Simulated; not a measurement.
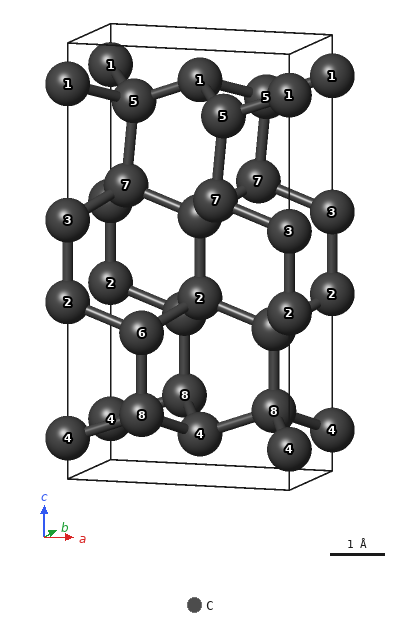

**Figure 1.** The structure (ball-and-stick view of the cell 2 times as large as that of the calculation, set on its symmetry axes, seen slightly off an axis; atoms are numbered from 1 in the order of the input). An atom can appear more than once, as a periodic image. Near neighbours in the periodic cell (some may lie outside the picture): C has 4 C at 1.38 to 1.61 Å.

C (charge +10): single-point calculation

The run: single-point calculation of C (8 atoms in the cell, total charge +10). Method and program: DFT, PBE, plane waves, PAW, no spin polarisation.

The structure derives from an entry of the Crystallography Open Database. Some settings of this run were made unusual or wrong on purpose. Figures and captions count atoms from 1; the log counts them from 0 in places.

The input
```yaml
crystal:
  lattice:
    - [2.5220988435, 0.0, 0.0]
    - [-1.2610494217, 2.1842016693, 0.0]
    - [0.0, 0.0, 8.2371]
  atoms:
    - { symbol: C, position: [0.0, 0.0, 0.09375] }
    - { symbol: C, position: [0.0, 0.0, 0.59375] }
    - { symbol: C, position: [0.0, 0.0, 0.40625] }
    - { symbol: C, position: [0.0, 0.0, 0.90625] }
    - { symbol: C, position: [0.2973553477, 0.5947106953, 0.1495041277] }
    - { symbol: C, position: [0.6666666667, 0.3333333333, 0.65625] }
    - { symbol: C, position: [0.3333333333, 0.6666666667, 0.34375] }
    - { symbol: C, position: [0.6666666667, 0.3333333333, 0.84375] }
basis:
  ecutwfc: 420
kpoints:
  mp_grid: { grid: [12, 12, 4] }
hamiltonian:
  xc: pbe
scf:
  occupations: { method: gaussian, width: 0.05 }
  max_iter: 50
output:
  forces: true
  eigenvalues: true
  stress: true
total_charge: 10
```

Machine: 2 threads of Arm Neoverse V2, 24 GiB of memory available, shared host.

Launched with:
```bash
dft run input.yaml --threads 2 --pin off --max-ram 5120MiB --backend cpu --events-out ev --progress --plain --runs-dir out
```

Output
```
Engine: dft, aarch64-unknown-linux-gnu
Pseudopotentials: kind: paw
Pseudopotential: C, paw, valence charge 4, recommended cutoff 420 eV (normal), C.paw
Functional definition: PBE
  parameter kappa = 0.804
  parameter beta = 0.06672455060314922
  exchange = pbe_x(kappa = kappa, mu = beta*pi^2/3)
  correlation = pbe_c(beta = beta)
Crystal: 8 atoms, lattice volume = 45.376 Å³
Basis set: ecut = 420 eV, 909 PW (Γ), exchange–correlation on 36×36×120 points (8 copies of the dense FFT grid, shifted against one another)
Bands: 19, of which v1, the nominal top of the filled ones, is band 11 counted from 1 (10 counted from 0)
Symmetry: 2 space group operations
Space group: Cm (ITA 8), of the structure as read, at distance tolerance 3.6e-5 Å
k-points: 164 of 576 (time reversal used)
Non-local potential: C, projectors of the file, l = 0: 2, l = 1: 2, l = 2: 1
PAW form: soft (Blöchl's): semilocal exchange-correlation on the pseudo side does not see the compensation charge
PAW one-centre angular grid: C, 110 points (default); XC on 64 Gauss nodes
Initial density: superposition of atomic densities (neutral atoms scaled as one to the charged cell's electrons: chi_scale 0, normalization atom), corrected by the library's trained network
Initial wavefunctions: pseudopotential atomic-orbital guess
Functional: x = pbe(κ = 0.804, μ = 0.2195149727645171), c = pbe(β = 0.06672455060314922)
SCF iter   1: F=—  HF=-2099.468944 eV  |F-HF|=—  |Δ(HF+E_count)|=         —  Δρ=7.94e-2  dr2=1.30e1  ethr=1.77e-3  ⟨swp⟩=5.9  Hψ=16983  notcnv=0  defer=34
preconditioner: auto → none  [metal: Δε(μ)=0.007 eV  Ē_g=11.322 eV  σ=0.050 eV  W_gap=0.08  n_scr=6 (ndim 8)  ℏωp=25.9 eV  f_vac=0.000  D(μ)=3.60/eV (n_scr^D=50)  sad-step TF]
SCF iter   2: F=—  HF=-2100.244332 eV  |F-HF|=—  |Δ(HF+E_count)|=   7.75e-1  Δρ=6.10e-2  dr2=1.12e1  ethr=1.77e-3  ⟨swp⟩=2.9  Hψ=6665  notcnv=0  defer=409
SCF iter   3: F=—  HF=-2100.077344 eV  |F-HF|=—  |Δ(HF+E_count)|=   1.67e-1  Δρ=1.74e-2  dr2=5.61e-1  ethr=1.77e-3  ⟨swp⟩=3.1  Hψ=5396  notcnv=0  defer=409
SCF iter   4: F=—  HF=-2100.083614 eV  |F-HF|=—  |Δ(HF+E_count)|=   6.27e-3  Δρ=4.71e-3  dr2=2.77e-2  ethr=1.77e-3  ⟨swp⟩=1.7  Hψ=4624  notcnv=0  defer=406
SCF iter   5: F=—  HF=-2100.081629 eV  |F-HF|=—  |Δ(HF+E_count)|=   1.98e-3  Δρ=1.37e-3  dr2=7.89e-4  ethr=1.26e-4  ⟨swp⟩=2.6  Hψ=4776  notcnv=0  defer=406
SCF iter   6: F=—  HF=-2100.081614 eV  |F-HF|=—  |Δ(HF+E_count)|=   1.50e-5  Δρ=3.25e-4  dr2=7.42e-5  ethr=3.59e-6  ⟨swp⟩=2.2  Hψ=4043  notcnv=0  defer=406
SCF iter   7: F=—  HF=-2100.081638 eV  |F-HF|=—  |Δ(HF+E_count)|=   2.39e-5  Δρ=8.05e-5  dr2=6.78e-6  ethr=3.37e-7  ⟨swp⟩=2.0  Hψ=4411  notcnv=0  defer=406
SCF iter   8: F=—  HF=-2100.081639 eV  |F-HF|=—  |Δ(HF+E_count)|=   7.14e-7  Δρ=2.30e-5  dr2=4.12e-7  ethr=3.08e-8  ⟨swp⟩=2.0  Hψ=4011  notcnv=0  defer=406
SCF iter   9: F=-2100.081639 eV  HF=-2100.081639 eV  |F-HF|=9.29e-9  |Δ(HF+E_count)|=   5.32e-9  Δρ=5.01e-6  dr2=1.72e-8  ethr=4.55e-10  ⟨swp⟩=11.7  Hψ=16115  notcnv=0
SCF 1 converged in 9 iterations: F = -2100.081639 eV  dr2 = 1.72e-8
  greatest PAW one-centre occupation: 0.643 electrons in one spin orbital (limit 2), on the C atom at site 0 (counted from 0), in its partial waves of l = 0
```

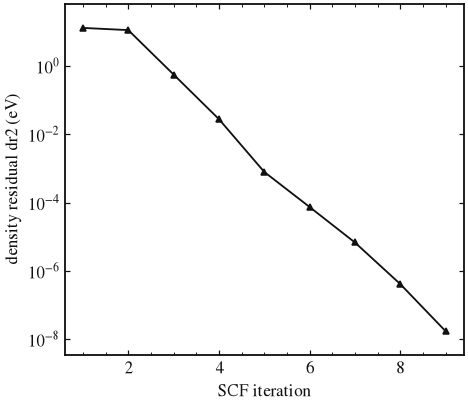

**Figure 2.** Convergence of the self-consistent field: density residual dr2 against the SCF iteration. The residual falls at every step.

```
SCF converged after 9 iterations
Free energy (F): -2100.081639 eV
Harris-Foulkes:  -2100.081639 eV  (|F-HF|=9.29e-9)
Internal energy: -2100.077926 eV  (E = F + TS)
E sigma→0 (E₀):  -2100.079782 eV
Entropy (-TS):   -0.003713 eV (-0.464 meV/atom)
Fermi energy:    7.376020 eV
--- Per-component energies (eV) ---
  E_band       = 36.757468
  E_kinetic    = 443.692676
  E_local      = -358.956558  (includes V_loc(G=0)·N_el)
  E_nonlocal   = 177.890549
  E_hartree    = 57.342740
  E_xc         = -257.875979
  E_vxc        = -311.766400  (∫ρ·V_xc dr)
  E_paw        = -773.312489  (= ΣΔE_a)
  E_vpaw       = -28.788476  (= ΣTr[D̂ρ^β])
  E_aug_tail   = 0.000018  (compensation charges beyond the density's cutoff)
  E_ewald      = -1388.858882
  E_smearing   = -0.003713  (= −TS)
  E_closure    = -0.000000  (closes the sum)
  E_deformation_potential = 215.650466  (in the stress; not in F)
  Σ components = -2100.081639   (vs F -2100.081639, Δ=0.00e0)
--- Forces (eV/Å), atoms counted from 1 ---
  atom   1  C     -0.00000000    -2.72543532     0.81958324
  atom   2  C      0.00000000     0.01918343     0.51095810
  atom   3  C     -0.00000000    -0.19627352    -0.62083714
  atom   4  C      0.00000000     0.14917621    -0.58214068
  atom   5  C      0.00000000     2.22063112     0.54105390
  atom   6  C      0.00000000     0.09808930    -0.48212868
  atom   7  C      0.00000000     0.99559951    -0.48858556
  atom   8  C     -0.00000000    -0.56096208     0.30208993
  max |Σ_I F_I| component: 8.62e-6 eV/Å
--- Stress (GPa, compression-positive) ---
      217.400935       0.000000       0.000000
        0.000000     253.060865      11.171253
        0.000000      11.171253     221.581563
  P = ⅓ Tr σ = 230.6811 GPa (2306.811 kbar)
--- Band table (eV; the first three rows and the last of 164) ---
  k-point 0: bands = ["-7.8584", "-6.3095", "-6.1589", "-2.6653", "0.3611", "6.2996", "6.4622", "8.5716", "9.6933", "9.9783", "10.5523", "10.5744", "11.2948", "11.7924", "12.4849", "13.0132", "17.5965", "18.2304", "18.8415"]
  k-point 1: bands = ["-7.7572", "-6.9373", "-5.3510", "-3.2588", "1.1187", "4.4749", "8.0903", "8.7811", "9.7273", "9.8497", "10.4406", "10.7390", "11.4625", "11.6135", "12.0001", "12.9239", "17.7077", "18.4835", "19.0193"]
  k-point 2: bands = ["-7.5021", "-7.3918", "-4.4054", "-4.2389", "2.5755", "2.7551", "8.4111", "9.7520", "9.7694", "10.0053", "10.3246", "10.4203", "11.2152", "11.6171", "11.6298", "12.8222", "17.8364", "18.8666", "19.0566"]
  k-point 163: bands = ["-3.4701", "-3.3363", "-0.8668", "-0.5626", "1.5722", "1.9196", "3.4715", "3.6589", "4.8584", "5.3426", "5.5856", "6.1000", "6.6952", "6.8238", "8.6517", "9.3004", "19.8418", "20.5096", "21.3220"]
```

Outcome

| quantity | value |
| --- | --- |
| outcome | converged |
| space group (tolerance 0.01 Å) | Cm (8) |
| electrons treated | 22 |
| free energy | −2100.0816 eV |
| Fermi energy | 7.376 eV |
| gap on the k-point mesh | none (metallic) |
| pressure | 230.68 GPa |
| largest force (length of the vector) | 2.846 eV/Å |
| wall time | 8 s (CPU time 16 s) |
| peak memory | 0.41 GiB |

This input holds a deliberate fault: a charge that the system can't hold (`total_charge`). The cell cannot bind or give up so many electrons; the background charge dominates. The program still converged, but the numbers can't be taken as results for the intended system. The cell is charged and computed with a neutralising background, so its energy and pressure depend on the cell and aren't those of a real crystal.
